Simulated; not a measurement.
## H2O: geometry relaxation

The run: geometry relaxation of H2O. Method and program: RKS PBE0-D4/def2-TZVP.

Figures and captions count atoms from 1; the log counts them from 0 in places.

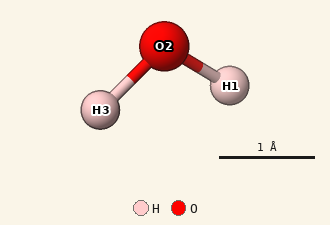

Fig. 1: The starting structure (ball-and-stick view, seen at a tilt; atoms are numbered from 1 in the order of the input). Bond lengths as drawn: H–O 0.96 to 0.97 Å.

**Input file**
```yaml
crystal:
  periodic: [false, false, false]
  atoms:
    - {symbol: H, position_ang: [1.877324, 0.009761, -0.176698]}
    - {symbol: O, position_ang: [1.987080, -0.487730, 0.648945]}
    - {symbol: H, position_ang: [2.658815, -1.151200, 0.477987]}
basis:
  gaussian: {orbitals: def2-TZVP}
hamiltonian: {xc: pbe0, dispersion: d4}
relax: {f_tol: 0.005, max_steps: 200}
```

Launch command:
```bash
dft run in.yaml --threads 8 --pin off --events-out ev --progress --plain --max-ram 19148MiB
```

**Log**
```
Functional definition: PBE0
  name "PBE0"
  cite "Adamo & Barone, J. Chem. Phys. 110, 6158 (1999) doi:10.1063/1.478522"
  cite "Perdew, Burke & Ernzerhof, Phys. Rev. Lett. 77, 3865 (1996) doi:10.1103/PhysRevLett.77.3865"
  parent pbe
  parameter a = 0.25
  parameter kappa = 0.804
  parameter beta = 0.06672455060314922
  exchange = (1 - a)*pbe_x(kappa = kappa, mu = beta*pi^2/3) + a*exact_x
  correlation = pbe_c(beta = beta)
239 factors; their error is unknown
mean field evaluation 1: about -2074.4198 eV, gradient 5.0e1 eV
mean field evaluation 2: about -2069.5497 eV, gradient 7.3e1 eV
mean field evaluation 4: about -2078.3249 eV, gradient 1.7e-1 eV
mean field evaluation 8: about -2078.3286 eV, gradient 2.5e-1 eV
mean field -2078.32861809 eV, -76.3771679732 hartree, gradient 2.1e-5 eV, S^2 0.000000; 0 other end points of the search recorded, 0 dependent functions left out
the calculation of the forces begins
reference -2078.32863216 eV, -76.3771684903 hartree; 5, 5 occupied and 38, 38 virtual orbitals, 239 factors
relax step   1: F+E_penalty+E_count = -2078.33288213 eV  Δ(F+E_penalty+E_count) = +0.000e0 eV  max|allowed force component| = 4.430e-1 eV/Å  Δτ_max = 0.0000 Å  (23 SCF iters, accepted)
these checks for a lower state are left out or cut short: starts, cluster_reference, orbital_swaps, neighbouring_geometries, increment
239 factors; their error is unknown
mean field evaluation 16: about -2078.3284 eV, gradient 6.9e-1 eV
mean field -2078.33267987 eV, -76.3773172409 hartree, gradient 1.2e-5 eV, S^2 0.000000; 0 other end points of the search recorded, 0 dependent functions left out
the calculation of the forces begins
reference -2078.33269387 eV, -76.3773177552 hartree; 5, 5 occupied and 38, 38 virtual orbitals, 239 factors
relax step   2: F+E_penalty+E_count = -2078.33693406 eV  Δ(F+E_penalty+E_count) = -4.052e-3 eV  max|allowed force component| = 8.947e-2 eV/Å  Δτ_max = 0.0086 Å  (27 SCF iters, accepted)
these checks for a lower state are left out or cut short: starts, cluster_reference, orbital_swaps, neighbouring_geometries, increment
239 factors; their error is unknown
mean field -2078.33307282 eV, -76.3773316812 hartree, gradient 1.2e-5 eV, S^2 0.000000; 0 other end points of the search recorded, 0 dependent functions left out
the calculation of the forces begins
reference -2078.33308683 eV, -76.3773321961 hartree; 5, 5 occupied and 38, 38 virtual orbitals, 239 factors
relax step   3: F+E_penalty+E_count = -2078.33732945 eV  Δ(F+E_penalty+E_count) = -3.954e-4 eV  max|allowed force component| = 1.150e-2 eV/Å  Δτ_max = 0.0046 Å  (27 SCF iters, accepted)
these checks for a lower state are left out or cut short: starts, cluster_reference, orbital_swaps, neighbouring_geometries, increment
239 factors; their error is unknown
mean field evaluation 32: about -2078.3295 eV, gradient 2.5e-1 eV
mean field -2078.33307678 eV, -76.3773318271 hartree, gradient 1.2e-5 eV, S^2 0.000000; 0 other end points of the search recorded, 0 dependent functions left out
the calculation of the forces begins
reference -2078.33309079 eV, -76.3773323417 hartree; 5, 5 occupied and 38, 38 virtual orbitals, 239 factors
relax step   4: F+E_penalty+E_count = -2078.33733239 eV  Δ(F+E_penalty+E_count) = -2.943e-6 eV  max|allowed force component| = 3.114e-3 eV/Å  Δτ_max = 0.0004 Å  (27 SCF iters, accepted)
```

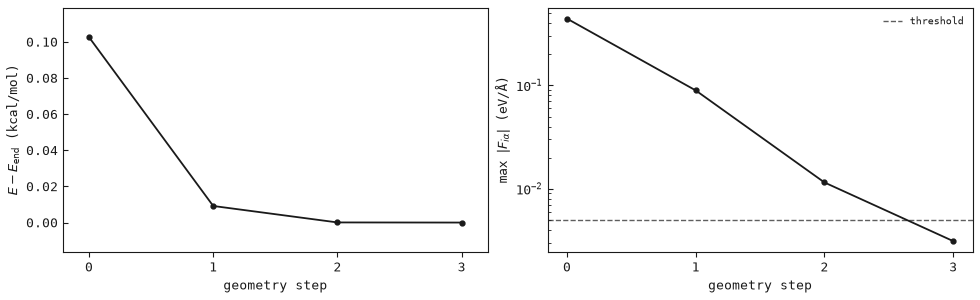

Fig. 2: Progress of the relaxation, step by step (the first geometry is step 0 here and step 1 in the log). The atom that moves furthest after the best rigid fit is H1 (0.013 Å). Largest moves by element: H 0.013 Å, O 0.005 Å. Among the contacts that change: H1–O2 0.970 → 0.960 Å. The energy falls by 0.10 kcal/mol in 3 geometry steps. The largest force component goes from 0.44 to 0.0031 eV/Å. (Atoms are counted from 1 in the order of the input.)

```
239 factors; their error is unknown
mean field -2078.33307678 eV, -76.3773318271 hartree, gradient 1.2e-5 eV, S^2 0.000000; 1 other end points of the search recorded, 0 dependent functions left out
the calculation of the forces begins
reference -2078.33309079 eV, -76.3773323417 hartree; 5, 5 occupied and 38, 38 virtual orbitals, 239 factors
Total energy: -2078.33734639 eV, -76.3774887323 hartree
Atom 0 at     1.884019     0.000091    -0.171695 Å, force     0.000637     0.000070    -0.001696 eV/Å
Atom 1 at     1.983347    -0.484362     0.650596 Å, force    -0.002094     0.000892     0.003114 eV/Å
Atom 2 at     2.655853    -1.144897     0.471334 Å, force     0.001457    -0.000962    -0.001418 eV/Å
Dipole moment:     0.211367    -0.064933    -0.369335 e Å
```

**Trajectory as extended XYZ (Å, eV, eV/Å), 4 frames, from step=1 to step=4**
```
3
Properties=species:S:1:pos:R:3:forces:R:3 step=1 energy=-2078.33288
H     1.8773    0.0098   -0.1767    0.1479  -0.3652   0.4430
O     1.9871   -0.4877    0.6489   -0.1402   0.3077  -0.3355
H     2.6588   -1.1512    0.4780   -0.0077   0.0575  -0.1075
3
Properties=species:S:1:pos:R:3:forces:R:3 step=2 energy=-2078.33693
H     1.8814    0.0034   -0.1727    0.0492  -0.0895   0.0771
O     1.9850   -0.4853    0.6488   -0.0581   0.0762  -0.0264
H     2.6568   -1.1472    0.4741    0.0089   0.0133  -0.0506
3
Properties=species:S:1:pos:R:3:forces:R:3 step=3 energy=-2078.33733
H     1.8843   -0.0001   -0.1718   -0.0025   0.0000   0.0061
O     1.9831   -0.4843    0.6510    0.0077  -0.0032  -0.0115
H     2.6558   -1.1447    0.4710   -0.0051   0.0032   0.0054
3
Properties=species:S:1:pos:R:3:forces:R:3 step=4 energy=-2078.33733
H     1.8840    0.0001   -0.1717    0.0006   0.0001  -0.0017
O     1.9833   -0.4844    0.6506   -0.0021   0.0009   0.0031
H     2.6559   -1.1449    0.4713    0.0015  -0.0010  -0.0014
```

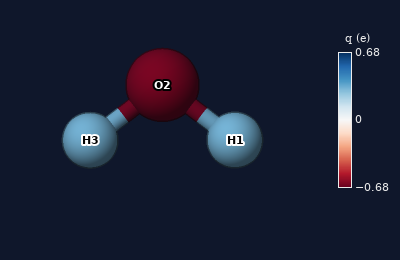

Fig. 3: Mulliken charges, as the colour of each atom (ball-and-stick view, seen on its broad side; atoms are numbered from 1 in the order of the input; Mulliken charges depend strongly on the basis). By element: H +0.32 and O −0.65 e.

**Results in brief**

- outcome: converged
- total energy: −2078.3373 eV
- mean-field energy: −2078.3331 eV
- dispersion energy: −0.0043 eV
- SCF solution under orbital rotations: stable
- largest force (length of the vector) at the end: 0.004 eV/Å
- dipole moment: 2.07 D
- hardware: 8 threads of Intel Xeon, 54 GiB of memory available, shared host
- peak memory: 0.48 GiB

Time and hardware: the PBE0-D4/def2-TZVP relaxation behind this (3 atoms in its input) took 0.4 s on 8 threads of Intel Xeon 6975P-C. The machine was shared, so the time is rough. The program was a development build.
